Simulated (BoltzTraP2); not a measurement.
# GaP: Seebeck coefficient across the gap

GaP in the cubic space group F4̄3m, with a = 5.451 Å. Bands from the unnamed code with r²SCAN, interpolated and summed by BoltzTraP2 with a constant relaxation time.

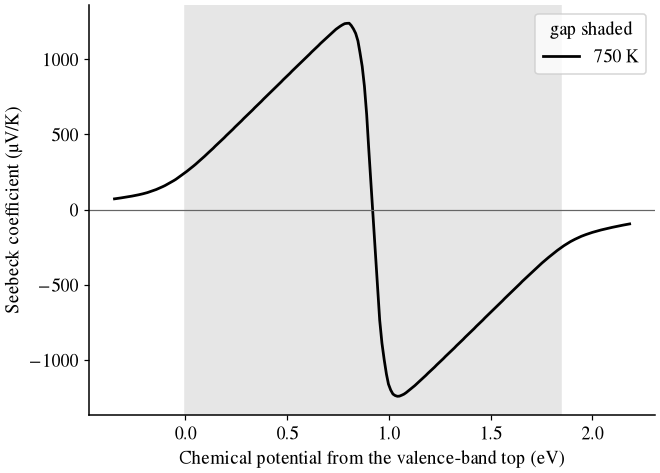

At 750 K S reaches 1239 µV/K on the hole side of the gap and −1242 µV/K on the electron side. It passes through zero at 0.92 eV, where the parts of holes and electrons cancel, close to the middle of the gap. The rule of Goldsmid and Sharp, E_g ≈ 2e|S|T at the largest |S|, gives 1.86 eV; the gap of these bands is 1.84 eV. r²SCAN tends to make gaps too small, and the peaks with them.

Values given without a source come from calculations.

Measured cost of this study's runs, whether or not they are used above (r2SCAN, GaP, 2 atoms), all on 4 threads of Arm Neoverse V2, shared host:

| program | run | k-mesh | cutoff | dense mesh | wall time |
| --- | --- | --- | --- | --- | --- |
| unnamed code | SCF | 8×8×8 | 500 eV | – | 1.2 s |
| unnamed code | SCF, dense-mesh levels and bands, from a saved state | 8×8×8 | 500 eV | 18×18×18 | 4.3 s |
| BoltzTraP2 | BoltzTraP2 interpolation and integration | – | – | 18×18×18 | 4.3 s |
